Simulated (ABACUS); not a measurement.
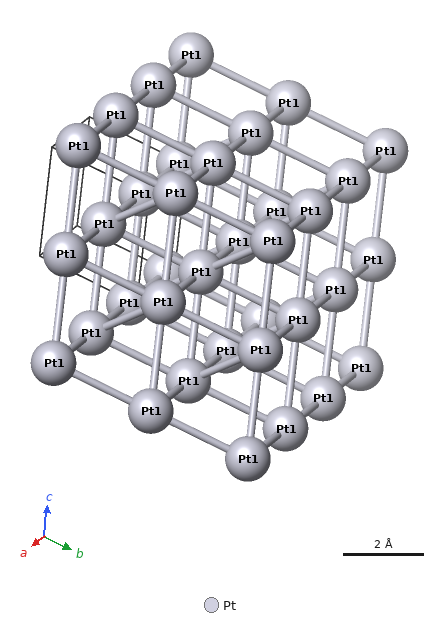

*The structure as given in the input (ball-and-stick view of the cell of the calculation, repeated 3 × 3 × 2, seen slightly off an axis; atoms are numbered from 1 in the order of the input). An atom can appear more than once, as a periodic image.*

## Pt: converge calculation (part 1 of 2)

System: Pt (P-1, 1 atom in the cell).
Method: Kohn-Sham DFT of a periodic cell, PBEsol, SPMS ONCV 1.0 PBE, no spin polarisation (ABACUS 3.10.1).

The structure derives from a Materials Project entry. It belongs to a series of runs on one base structure; here: mesh = 7.

Input file:
```
INPUT_PARAMETERS
suffix              Pt
calculation         scf
basis_type          pw
pseudo_dir          ./
symmetry            1
dft_functional      pbesol
ecutwfc             84
pseudo_rcut         7
nspin               1
nbands              13
ks_solver           dav
smearing_method     mv
smearing_sigma      0.00734986
scf_thr             1e-08
scf_nmax            100
mixing_type         broyden
mixing_beta         0.7
cal_force           1
cal_stress          1
kpar                4
```

File STRU:
```
ATOMIC_SPECIES
Pt 195.0840 78_Pt_18_2.2_2.4_pbe_n_v1.0.upf

LATTICE_CONSTANT
1.8897261246

LATTICE_VECTORS
-1.5755710000 1.5660040000 1.5422040000
1.6020480000 -1.5943700000 1.5970460000
1.5899970000 1.6087960000 -1.5705690000

ATOMIC_POSITIONS
Direct

Pt
0.0
1
0.0115270000 -0.0752170000 -0.0212830000 1 1 1
```

File KPT:
```
K_POINTS
0
Gamma
7 7 7 0 0 0
```

Command:
```bash
OMP_NUM_THREADS=1 mpirun -np 4 abacus > log
```

The program's output:
```
ABACUS v3.10.1

               Atomic-orbital Based Ab-initio Computation at UStc

 ------------------------------------------------------------------------------------

 READING GENERAL INFORMATION
                           global_out_dir = OUT.Pt/
                           global_in_card = INPUT
                               pseudo_dir = ./
                              orbital_dir =
                                    DSIZE = 4
                                    GSIZE = 1

 READING UNITCELL INFORMATION
                                    ntype = 1
                  lattice constant (Bohr) = 1.88973
              lattice constant (Angstrom) = 1

 READING ATOM TYPE 1
                               atom label = Pt
                      L=0, number of zeta = 1
                      L=1, number of zeta = 1
                      L=2, number of zeta = 1
             number of atom for this type = 1

                        TOTAL ATOM NUMBER = 1
DIRECT COORDINATES
    atom                   x                   y                   z     mag                  vx                  vy                  vz
taud_Pt1            0.0115270000        0.9247830000        0.9787170000  0.0000        0.0000000000        0.0000000000        0.0000000000

                          Volume (Bohr^3) = 107.326
                             Volume (A^3) = 15.904

 Lattice vectors: (Cartesian coordinate: in unit of a_0)
             -1.57557              +1.566             +1.5422
             +1.60205            -1.59437            +1.59705
                +1.59             +1.6088            -1.57057
 Reciprocal vectors: (Cartesian coordinate: in unit of 2 pi/a_0)
          -0.00410294           +0.317871           +0.321454
            +0.310652         +0.00141117            +0.31594
             +0.31186           +0.313565        +0.000203066
 The esolver type has been set to : ksdft_pw

                PAO radial cut off (Bohr) = 7

 Read in pseudopotential file is 78_Pt_18_2.2_2.4_pbe_n_v1.0.upf
                     pseudopotential type = NC
          exchange-correlation functional = PBE
                 nonlocal core correction = 1
                        valence electrons = 18
                                     lmax = 3
                           number of zeta = 4
                     number of projectors = 8
                           L of projector = 0
                           L of projector = 0
                           L of projector = 1
                           L of projector = 1
                           L of projector = 2
                           L of projector = 2
                           L of projector = 3
                           L of projector = 3
 XC functional updated to : pbesol
          exchange-correlation functional = PBESOL
     initial pseudo atomic orbital number = 10

 SETUP THE ELECTRONS NUMBER
            electron number of element Pt = 18
      total electron number of element Pt = 18
            AUTOSET number of electrons:  = 18
                           occupied bands = 9
                                   NBANDS = 13
                                   NLOCAL = 9

%%%%%%%%%%%%%%%%%%%%%%%%%%%%%%%%%%%%%%%%%%%%%%%%%%%%%%%%%%%%%%%%%%%%%%%%%%%%%%%%%%%%%%%%%%%%%%%%%%%%%%%%%%
 Warning: the number of valence electrons in pseudopotential > 10 for Pt: [Xe] 4f14 5d9 6s1
 Pseudopotentials with additional electrons can yield (more) accurate outcomes, but may be less efficient.
 If you're confident that your chosen pseudopotential is appropriate, you can safely ignore this warning.
%%%%%%%%%%%%%%%%%%%%%%%%%%%%%%%%%%%%%%%%%%%%%%%%%%%%%%%%%%%%%%%%%%%%%%%%%%%%%%%%%%%%%%%%%%%%%%%%%%%%%%%%%%

 SETUP THE PLANE WAVE BASIS
 energy cutoff for charge/potential (unit:Ry) = 336
            fft grid for charge/potential = [ 30, 32, 32 ]
                        fft grid division = [ 1, 1, 1 ]
        big fft grid for charge/potential = [ 30, 32, 32 ]
                                     nbxx = 30720
                                     nrxx = 30720

 SETUP PLANE WAVES FOR CHARGE/POTENTIAL
                    number of plane waves = 11161
                         number of sticks = 671

 PARALLEL PW FOR CHARGE/POTENTIAL
     PROC   COLUMNS(POT)             PW
        1            671          11161
 --------------- sum -------------------
        1            671          11161
                            number of |g| = 5581
                                  max |g| = 30.3917
                                  min |g| = 0

----------- Double Check Mixing Parameters Begin ------------
mixing_type: broyden
mixing_beta: 0.7
mixing_gg0: 1
mixing_gg0_min: 0.1
mixing_ndim: 8
----------- Double Check Mixing Parameters End ------------

 LATTICE VECTORS: (CARTESIAN COORDINATE: IN UNIT OF A0)
             -1.57557              +1.566             +1.5422
             +1.60205            -1.59437            +1.59705
                +1.59             +1.6088            -1.57057
                       right hand lattice = 1
                                   NORM_A = 2.70429
                                   NORM_B = 2.76751
                                   NORM_C = 2.75373
                           ALPHA (DEGREE) = 109.357
                           BETA  (DEGREE) = 108.865
                           GAMMA (DEGREE) = 109.986

 The lattice vectors have been changed (STRU_SIMPLE.cif)

(for optimal symmetric configuration:)
                             BRAVAIS TYPE = 14
                     BRAVAIS LATTICE NAME = 14. Triclinic cell
                                    ibrav = 14
                                    IBRAV = 14
                                  BRAVAIS = TRICLINIC CELL
                       LATTICE CONSTANT A = 7.13392
                                B/A RATIO = 0.631478
                                C/A RATIO = 0.385712
                               COS(ALPHA) = 0.00596344
                                COS(BETA) = 0.258294
                               COS(GAMMA) = 0.950701
Original cell was already a primitive cell.
                        ROTATION MATRICES = 2
              PURE POINT GROUP OPERATIONS = 1
                   SPACE GROUP OPERATIONS = 2
                              POINT GROUP = C_1
                                       C2 = 0
                                       C3 = 0
                                       C4 = 0
                                       C6 = 0
                                       S1 = 0
                                       S3 = 0
                                       S4 = 0
                                       S6 = 0
               POINT GROUP IN SPACE GROUP = S_2

 SETUP K-POINTS
                                    nspin = 1
                   Input type of k points = Monkhorst-Pack(Gamma)
                                   nkstot = 343
                       right hand lattice = 1
(for reciprocal lattice: )
                             BRAVAIS TYPE = 14
                     BRAVAIS LATTICE NAME = 14. Triclinic cell
                                    ibrav = 14
                       right hand lattice = 1
(for k-lattice: )
                             BRAVAIS TYPE = 14
                     BRAVAIS LATTICE NAME = 14. Triclinic cell
                                    ibrav = 14
                       right hand lattice = 1
                        ROTATION MATRICES = 2
                               nkstot_ibz = 172
K-POINTS REDUCTION ACCORDING TO SYMMETRY
     IBZ    DIRECT_X    DIRECT_Y    DIRECT_Z  WEIGHT  ibz2bz
       1  0.00000000  0.00000000  0.00000000  0.0029       0
       2  0.14285714  0.00000000  0.00000000  0.0058       1
       3  0.28571429  0.00000000  0.00000000  0.0058       2
       4  0.42857143  0.00000000  0.00000000  0.0058       3
       5  0.00000000  0.14285714  0.00000000  0.0058       7
       6  0.14285714  0.14285714  0.00000000  0.0058       8
       7  0.28571429  0.14285714  0.00000000  0.0058       9
       8  0.42857143  0.14285714  0.00000000  0.0058      10
       9  0.42857143 -0.14285714  0.00000000  0.0058      11
      10  0.28571429 -0.14285714  0.00000000  0.0058      12
      11 -0.14285714  0.14285714  0.00000000  0.0058      13
      12  0.00000000  0.28571429  0.00000000  0.0058      14
      13  0.14285714  0.28571429  0.00000000  0.0058      15
      14  0.28571429  0.28571429  0.00000000  0.0058      16
      15  0.42857143  0.28571429  0.00000000  0.0058      17
      16  0.42857143 -0.28571429  0.00000000  0.0058      18
      17 -0.28571429  0.28571429  0.00000000  0.0058      19
      18 -0.14285714  0.28571429  0.00000000  0.0058      20
      19  0.00000000  0.42857143  0.00000000  0.0058      21
      20  0.14285714  0.42857143  0.00000000  0.0058      22
      21  0.28571429  0.42857143  0.00000000  0.0058      23
      22  0.42857143  0.42857143  0.00000000  0.0058      24
      23 -0.42857143  0.42857143  0.00000000  0.0058      25
      24 -0.28571429  0.42857143  0.00000000  0.0058      26
      25 -0.14285714  0.42857143  0.00000000  0.0058      27
      26  0.00000000  0.00000000  0.14285714  0.0058      49
      27  0.14285714  0.00000000  0.14285714  0.0058      50
      28  0.28571429  0.00000000  0.14285714  0.0058      51
      29  0.42857143  0.00000000  0.14285714  0.0058      52
      30  0.42857143  0.00000000 -0.14285714  0.0058      53
[... 142 further k points ...]

                               nkstot now = 172
[... K-POINTS DIRECT COORDINATES: 172 rows ...]

           k-point number in this process = 43
       minimum distributed K point number = 43
[... stars of the k points ...]

[... K-POINTS CARTESIAN COORDINATES: 43 rows ...]

[... K-POINTS DIRECT COORDINATES: 43 rows ...]

 SETUP PLANE WAVES FOR WAVE FUNCTIONS
     energy cutoff for wavefunc (unit:Ry) = 84
              fft grid for wave functions = [ 30, 32, 32 ]
                    number of plane waves = 1961
                         number of sticks = 213

 PARALLEL PW FOR WAVE FUNCTIONS
     PROC   COLUMNS(POT)             PW
        1            213           1961
 --------------- sum -------------------
        1            213           1961

 SETUP NONLOCAL PSEUDOPOTENTIALS IN PLANE WAVE BASIS
 Pt non-local projectors:
 projector 1 L=0
 projector 2 L=0
 projector 3 L=1
 projector 4 L=1
 projector 5 L=2
 projector 6 L=2
 projector 7 L=3
 projector 8 L=3
      TOTAL NUMBER OF NONLOCAL PROJECTORS = 32

 Init Non-Local PseudoPotential table :
 Init Non-Local-Pseudopotential done.

                                     npwx = 1417

 Make real space PAO into reciprocal space.
       max mesh points in Pseudopotential = 701
     dq(describe PAO in reciprocal space) = 0.01
                                    max q = 1104

 number of pseudo atomic orbitals for Pt is 4
WARNING: norm of atomic wavefunction # 3 of atomic type Pt is 0.999882, renormalized
WARNING: norm of atomic wavefunction # 4 of atomic type Pt is 0.99744, renormalized

 -------------------------------------------
 SELF-CONSISTENT
 -------------------------------------------
                                 init_chg = atomic

 PW ALGORITHM --------------- ION=   1  ELEC=   1--------------------------------
 Notice: Threshold on eigenvalues was too large.
 hsover_error=0.18 > DRHO=0.0979299
 Origin diag ethr = 0.01
 New diag ethr = 0.000544055

 Density error is 0.10012055241
                          Error Threshold = 0.000544054798375
```
